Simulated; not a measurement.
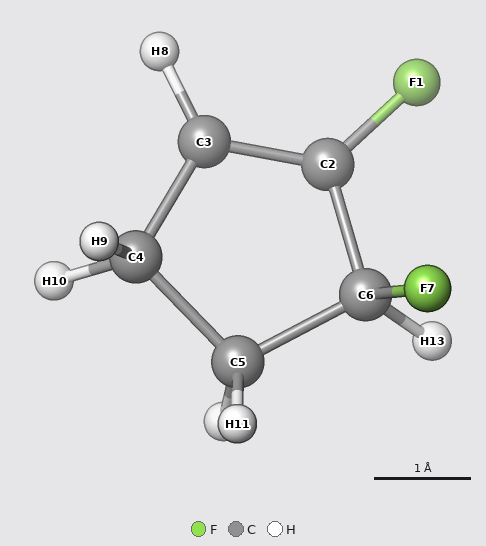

Fig. 1: The input geometry (ball-and-stick view, seen at a tilt; atoms are numbered from 1 in the order of the input). Bond lengths as drawn: C–C 1.32 to 1.54 Å, C–F 1.33 to 1.40 Å and C–H 1.08 to 1.10 Å.

C5H6F2: molecular dynamics (part 1 of 3)

The run: molecular dynamics of C5H6F2, SMILES FC1=CCCC1F. Method and program: RKS revPBE-d4/6-31G*.

The geometry comes from this level: PBE0-D4/def2-TZVP. Figures and captions count atoms from 1; the log counts them from 0 in places.

What the program printed:
```
Functional definition: revPBE
  name "revPBE"
  cite "Zhang & Yang, Phys. Rev. Lett. 80, 890 (1998) doi:10.1103/PhysRevLett.80.890"
  cite "Perdew, Burke & Ernzerhof, Phys. Rev. Lett. 77, 3865 (1996) doi:10.1103/PhysRevLett.77.3865"
  parameter kappa = 1.245
  parameter beta = 0.06672455060314922
  exchange = pbe_x(kappa = kappa, mu = beta*pi^2/3)
  correlation = pbe_c(beta = beta)
1339 factors; their error is unknown
mean field evaluation 1: about -10704.5383 eV, gradient 5.7e1 eV
mean field evaluation 2: about -10694.0217 eV, gradient 8.4e1 eV
mean field evaluation 4: about -10712.1647 eV, gradient 6.9e0 eV
mean field evaluation 8: about -10712.2719 eV, gradient 2.2e-1 eV
mean field evaluation 16: about -10712.1466 eV, gradient 6.5e-4 eV
mean field -10712.14664545 eV, -393.6641282666 hartree, gradient 5.2e-5 eV, S^2 0.000000; 0 other end points of the search recorded, 0 dependent functions left out
the calculation of the forces begins
reference -10712.14666980 eV, -393.6641291613 hartree; 27, 27 occupied and 90, 90 virtual orbitals, 1339 factors
md step     0: t =     0.00 fs  T =   300.0 K  F+E_penalty+E_count = -10713.12009540 eV  E_kin = 0.426558 eV  conserved = -10712.69353740 eV  (30 SCF iters)
these checks for a lower state are left out or cut short: starts, cluster_reference, orbital_swaps, neighbouring_geometries, increment
1339 factors; their error is unknown
mean field -10712.11731704 eV, -393.6630504674 hartree, gradient 2.7e-5 eV, S^2 0.000000; 0 other end points of the search recorded, 0 dependent functions left out
the calculation of the forces begins
reference -10712.11734143 eV, -393.6630513635 hartree; 27, 27 occupied and 90, 90 virtual orbitals, 1339 factors
md step     1: t =     1.00 fs  T =   279.6 K  F+E_penalty+E_count = -10713.08921095 eV  E_kin = 0.397529 eV  conserved = -10712.69168160 eV  (32 SCF iters, 3 dispersion substeps)
[... from here on the SCF iterations and repeated set-up lines of each step are left out, up to the last step ...]
md step     2: t =     2.00 fs  T =   238.3 K  F+E_penalty+E_count = -10713.02765188 eV  E_kin = 0.338863 eV  conserved = -10712.68878880 eV  (32 SCF iters, 3 dispersion substeps)
md step     3: t =     3.00 fs  T =   203.9 K  F+E_penalty+E_count = -10712.97789597 eV  E_kin = 0.289949 eV  conserved = -10712.68794668 eV  (33 SCF iters, 3 dispersion substeps)
md step     4: t =     4.00 fs  T =   186.5 K  F+E_penalty+E_count = -10712.95407933 eV  E_kin = 0.265245 eV  conserved = -10712.68883408 eV  (34 SCF iters, 3 dispersion substeps)
md step     5: t =     5.00 fs  T =   178.2 K  F+E_penalty+E_count = -10712.94329371 eV  E_kin = 0.253370 eV  conserved = -10712.68992376 eV  (34 SCF iters, 3 dispersion substeps)
md step     6: t =     6.00 fs  T =   167.4 K  F+E_penalty+E_count = -10712.92828195 eV  E_kin = 0.237956 eV  conserved = -10712.69032631 eV  (34 SCF iters, 3 dispersion substeps)
md step     7: t =     7.00 fs  T =   151.1 K  F+E_penalty+E_count = -10712.90404983 eV  E_kin = 0.214893 eV  conserved = -10712.68915638 eV  (34 SCF iters, 3 dispersion substeps)
md step     8: t =     8.00 fs  T =   142.6 K  F+E_penalty+E_count = -10712.88983324 eV  E_kin = 0.202687 eV  conserved = -10712.68714587 eV  (34 SCF iters, 3 dispersion substeps)
md step     9: t =     9.00 fs  T =   159.1 K  F+E_penalty+E_count = -10712.91399727 eV  E_kin = 0.226249 eV  conserved = -10712.68774868 eV  (34 SCF iters, 3 dispersion substeps)
md step    10: t =    10.00 fs  T =   193.4 K  F+E_penalty+E_count = -10712.96626340 eV  E_kin = 0.275006 eV  conserved = -10712.69125709 eV  (34 SCF iters, 3 dispersion substeps)
md step    11: t =    11.00 fs  T =   213.4 K  F+E_penalty+E_count = -10712.99638455 eV  E_kin = 0.303451 eV  conserved = -10712.69293322 eV  (34 SCF iters, 3 dispersion substeps)
md step    12: t =    12.00 fs  T =   203.1 K  F+E_penalty+E_count = -10712.97963329 eV  E_kin = 0.288791 eV  conserved = -10712.69084214 eV  (34 SCF iters, 3 dispersion substeps)
md step    13: t =    13.00 fs  T =   180.6 K  F+E_penalty+E_count = -10712.94510718 eV  E_kin = 0.256788 eV  conserved = -10712.68831955 eV  (34 SCF iters, 3 dispersion substeps)
md step    14: t =    14.00 fs  T =   169.9 K  F+E_penalty+E_count = -10712.92986284 eV  E_kin = 0.241590 eV  conserved = -10712.68827312 eV  (34 SCF iters, 3 dispersion substeps)
md step    15: t =    15.00 fs  T =   173.1 K  F+E_penalty+E_count = -10712.93599768 eV  E_kin = 0.246179 eV  conserved = -10712.68981834 eV  (34 SCF iters, 3 dispersion substeps)
md step    16: t =    16.00 fs  T =   175.4 K  F+E_penalty+E_count = -10712.94042087 eV  E_kin = 0.249357 eV  conserved = -10712.69106423 eV  (34 SCF iters, 3 dispersion substeps)
md step    17: t =    17.00 fs  T =   163.8 K  F+E_penalty+E_count = -10712.92382218 eV  E_kin = 0.232905 eV  conserved = -10712.69091687 eV  (54 SCF iters, 3 dispersion substeps)
md step    18: t =    18.00 fs  T =   141.4 K  F+E_penalty+E_count = -10712.88991803 eV  E_kin = 0.201042 eV  conserved = -10712.68887636 eV  (34 SCF iters, 3 dispersion substeps)
md step    19: t =    19.00 fs  T =   129.2 K  F+E_penalty+E_count = -10712.87054393 eV  E_kin = 0.183741 eV  conserved = -10712.68680284 eV  (34 SCF iters, 3 dispersion substeps)
md step    20: t =    20.00 fs  T =   145.7 K  F+E_penalty+E_count = -10712.89517887 eV  E_kin = 0.207127 eV  conserved = -10712.68805150 eV  (34 SCF iters, 3 dispersion substeps)
md step    21: t =    21.00 fs  T =   178.7 K  F+E_penalty+E_count = -10712.94543820 eV  E_kin = 0.254035 eV  conserved = -10712.69140365 eV  (34 SCF iters, 3 dispersion substeps)
md step    22: t =    22.00 fs  T =   197.5 K  F+E_penalty+E_count = -10712.97321889 eV  E_kin = 0.280832 eV  conserved = -10712.69238705 eV  (34 SCF iters, 3 dispersion substeps)
md step    23: t =    23.00 fs  T =   192.0 K  F+E_penalty+E_count = -10712.96336920 eV  E_kin = 0.273060 eV  conserved = -10712.69030905 eV  (34 SCF iters, 3 dispersion substeps)
md step    24: t =    24.00 fs  T =   180.4 K  F+E_penalty+E_count = -10712.94503529 eV  E_kin = 0.256530 eV  conserved = -10712.68850543 eV  (34 SCF iters, 3 dispersion substeps)
md step    25: t =    25.00 fs  T =   179.9 K  F+E_penalty+E_count = -10712.94490508 eV  E_kin = 0.255851 eV  conserved = -10712.68905457 eV  (34 SCF iters, 3 dispersion substeps)
md step    26: t =    26.00 fs  T =   186.6 K  F+E_penalty+E_count = -10712.95593710 eV  E_kin = 0.265275 eV  conserved = -10712.69066174 eV  (34 SCF iters, 3 dispersion substeps)
md step    27: t =    27.00 fs  T =   184.5 K  F+E_penalty+E_count = -10712.95384022 eV  E_kin = 0.262272 eV  conserved = -10712.69156843 eV  (33 SCF iters, 3 dispersion substeps)
md step    28: t =    28.00 fs  T =   164.3 K  F+E_penalty+E_count = -10712.92452849 eV  E_kin = 0.233562 eV  conserved = -10712.69096665 eV  (33 SCF iters, 3 dispersion substeps)
md step    29: t =    29.00 fs  T =   133.3 K  F+E_penalty+E_count = -10712.87841695 eV  E_kin = 0.189578 eV  conserved = -10712.68883900 eV  (34 SCF iters, 3 dispersion substeps)
these checks for a lower state are left out or cut short: starts, cluster_reference, orbital_swaps, neighbouring_geometries, increment
1339 factors; their error is unknown
mean field evaluation 256: about -10711.9000 eV, gradient 4.8e-3 eV
mean field -10711.89996031 eV, -393.6550627546 hartree, gradient 1.0e-5 eV, S^2 0.000000; 0 other end points of the search recorded, 0 dependent functions left out
the calculation of the forces begins
reference -10711.89998481 eV, -393.6550636552 hartree; 27, 27 occupied and 90, 90 virtual orbitals, 1339 factors
1339 factors; their error is unknown
mean field -10711.89996031 eV, -393.6550627546 hartree, gradient 1.0e-5 eV, S^2 0.000000; 1 other end points of the search recorded, 0 dependent functions left out
the calculation of the forces begins
reference -10711.89998481 eV, -393.6550636552 hartree; 27, 27 occupied and 90, 90 virtual orbitals, 1339 factors
md step    30: t =    30.00 fs  T =   113.3 K  F+E_penalty+E_count = -10712.84829513 eV  E_kin = 0.161078 eV  conserved = -10712.68721713 eV  (54 SCF iters, 3 dispersion substeps)
```

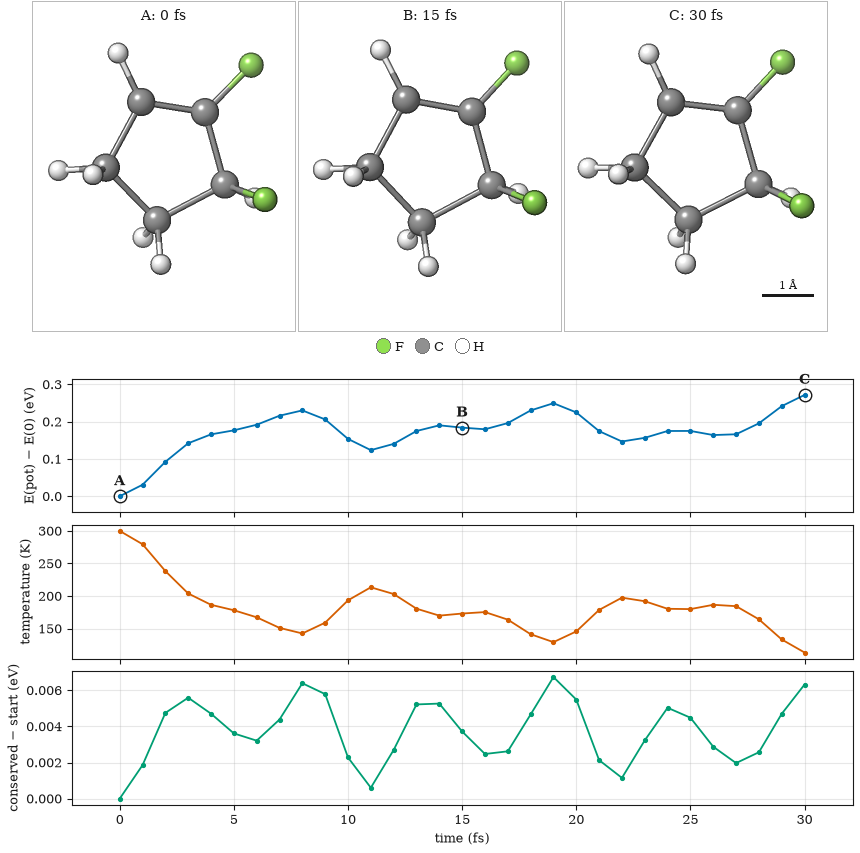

Fig. 2: Frames of the molecular dynamics (ball-and-stick, seen at a tilt) above the curves, on which the letters mark them. The trajectory kept here has 31 frames over 30 fs. The temperature starts at 300 K, ranges from 113 to 300 K and averages 165 K over the second half. The potential energy ends 0.272 eV above its first value. The conserved quantity stays within 0.0067 eV. After an unweighted best fit of the last frame on the first, the root-mean-square displacement is 0.09 Å, and F7 has moved furthest (0.19 Å).

```
Total energy: -10712.84831964 eV, -393.6899143172 hartree
Atom 0 at    -1.795494    -1.115197     1.646250 Å, force     0.374102     0.230201     0.164043 eV/Å
Atom 1 at    -0.787093    -0.579054     0.916815 Å, force     0.577348     0.311456    -0.726241 eV/Å
Atom 2 at     0.477363    -1.064574     0.757617 Å, force    -1.242431     0.305425     0.707939 eV/Å
Atom 3 at     1.260834    -0.324736    -0.274296 Å, force     0.405548    -0.323207    -0.095618 eV/Å
Atom 4 at     0.198777     0.617498    -0.891545 Å, force    -0.932356    -1.493480    -0.828040 eV/Å
Atom 5 at    -1.049774     0.639607     0.042365 Å, force    -0.100636    -0.047735    -0.589340 eV/Å
Atom 6 at    -1.222839     1.866852     0.697266 Å, force     0.722123     0.417530     1.096464 eV/Å
Atom 7 at     0.883442    -1.838282     1.380868 Å, force     0.254636    -0.746273     0.220931 eV/Å
Atom 8 at     2.097929     0.238564     0.210984 Å, force    -0.140499    -0.229297    -0.356775 eV/Å
Atom 9 at     1.701213    -1.059407    -1.026606 Å, force    -0.263409     0.802009     0.586462 eV/Å
Atom 10 at     0.614535     1.561698    -1.131099 Å, force     0.270161     1.601170    -0.020921 eV/Å
Atom 11 at    -0.146819     0.204502    -1.878954 Å, force     0.214244     0.055259     0.541319 eV/Å
Atom 12 at    -2.016875     0.628134    -0.465737 Å, force    -0.138832    -0.883058    -0.700224 eV/Å
Dipole moment:     0.306495    -0.185759    -0.301488 e Å
```

Trajectory as extended XYZ (Å, eV, eV/Å), 31 frames, from step=0 to step=30:
```
13
Properties=species:S:1:pos:R:3:forces:R:3 step=0 time_fs=0.0 energy=-10713.12010 temperature=300.0
F    -1.7661   -1.0241    1.6521   -0.7745  -0.3310   0.6357
C    -0.8033   -0.5809    0.8499   -0.4160   0.2591  -0.2118
C     0.4337   -1.0477    0.7736    0.7842  -0.4241   0.0453
C     1.2283   -0.2629   -0.2218    0.1826  -0.0396  -0.0125
C     0.1712    0.6165   -0.9177    0.0507   0.0551  -0.2063
C    -1.0660    0.5923   -0.0291   -0.1656  -0.0377  -0.1937
F    -1.1581    1.7478    0.7485   -0.0423   0.6867   0.5070
H     0.8264   -1.8626    1.3676    0.1662  -0.2746   0.2017
H     1.9994    0.3324    0.2787    0.2935   0.2211   0.1629
H     1.7479   -0.9072   -0.9360    0.2182  -0.2217  -0.2612
H     0.4967    1.6443   -1.0806    0.1067   0.3513  -0.0704
H    -0.0816    0.1916   -1.8910   -0.0630  -0.1521  -0.3471
H    -2.0082    0.5259   -0.5795   -0.3408  -0.0925  -0.2495
13
Properties=species:S:1:pos:R:3:forces:R:3 step=1 time_fs=1.0 energy=-10713.08921 temperature=279.6
F    -1.7655   -1.0282    1.6497   -0.7782  -0.3080   0.6417
C    -0.7986   -0.5769    0.8579   -0.6774   0.2911  -0.3287
C     0.4319   -1.0483    0.7752    1.1125  -0.7963   0.2724
C     1.2298   -0.2640   -0.2224   -0.2349   0.1337   0.2496
C     0.1681    0.6155   -0.9196    0.5726   0.8738  -0.1032
C    -1.0595    0.5850   -0.0324   -0.7045   0.5369   0.0075
F    -1.1616    1.7542    0.7487    0.0891   0.4621   0.3979
H     0.8041   -1.8929    1.3636    0.1057   0.0928  -0.0306
H     1.9994    0.3357    0.2674    0.3729   0.2422   0.2236
H     1.7282   -0.9141   -0.9217    0.5183  -0.5044  -0.6462
H     0.5111    1.6636   -1.0933   -0.1926  -0.3893   0.1340
H    -0.0816    0.2087   -1.8905   -0.1320  -0.3533  -0.6319
H    -2.0198    0.5491   -0.5703   -0.0517  -0.2812  -0.1861
13
Properties=species:S:1:pos:R:3:forces:R:3 step=2 time_fs=2.0 energy=-10713.02765 temperature=238.3
F    -1.7652   -1.0323    1.6477   -0.7668  -0.2754   0.6329
C    -0.7944   -0.5727    0.8655   -0.8607   0.2796  -0.4251
C     0.4310   -1.0496    0.7770    1.3256  -1.0999   0.4596
C     1.2311   -0.2649   -0.2228   -0.3926   0.2123   0.3722
C     0.1655    0.6151   -0.9216    0.9609   1.3563  -0.1701
C    -1.0536    0.5782   -0.0356   -1.2546   1.0577   0.1686
F    -1.1650    1.7608    0.7491    0.2056   0.2593   0.2944
H     0.7829   -1.9223    1.3594    0.0709   0.4355  -0.2294
H     2.0030    0.3413    0.2582    0.3444   0.1717   0.2072
H     1.7135   -0.9258   -0.9136    0.6630  -0.5970  -0.8135
H     0.5237    1.6792   -1.1047   -0.4198  -0.9009   0.2952
H    -0.0828    0.2225   -1.8960   -0.1428  -0.4455  -0.6913
H    -2.0319    0.5697   -0.5630    0.2668  -0.4535  -0.1007
13
Properties=species:S:1:pos:R:3:forces:R:3 step=3 time_fs=3.0 energy=-10712.97790 temperature=203.9
F    -1.7653   -1.0366    1.6460   -0.7450  -0.2352   0.6134
C    -0.7909   -0.5683    0.8728   -0.9346   0.2200  -0.5075
C     0.4311   -1.0517    0.7792    1.3691  -1.2282   0.5464
C     1.2321   -0.2657   -0.2230   -0.2584   0.0994   0.2698
C     0.1637    0.6159   -0.9238    1.1594   1.4314  -0.4209
C    -1.0488    0.5722   -0.0387   -1.6966   1.4937   0.3247
F    -1.1683    1.7676    0.7496    0.3002   0.0840   0.1958
H     0.7623   -1.9475    1.3530    0.0917   0.6556  -0.3361
H     2.0098    0.3485    0.2510    0.2235   0.0238   0.1288
H     1.7052   -0.9433   -0.9133    0.6043  -0.4146  -0.6859
H     0.5322    1.6861   -1.1133   -0.5407  -1.1133   0.3935
H    -0.0854    0.2320   -1.9081   -0.0878  -0.4204  -0.4822
H    -2.0414    0.5859   -0.5566    0.5148  -0.5962  -0.0398
```

Cost: a run of the calculation behind this (13 atoms in its input) took 45 s on 4 threads of Arm Neoverse V2. Launch command: `dft run in.yaml --threads 4 --pin off --events-out ev --progress --plain --max-ram 11315MiB`. The host was shared, so the time is rough. The program was a development build.
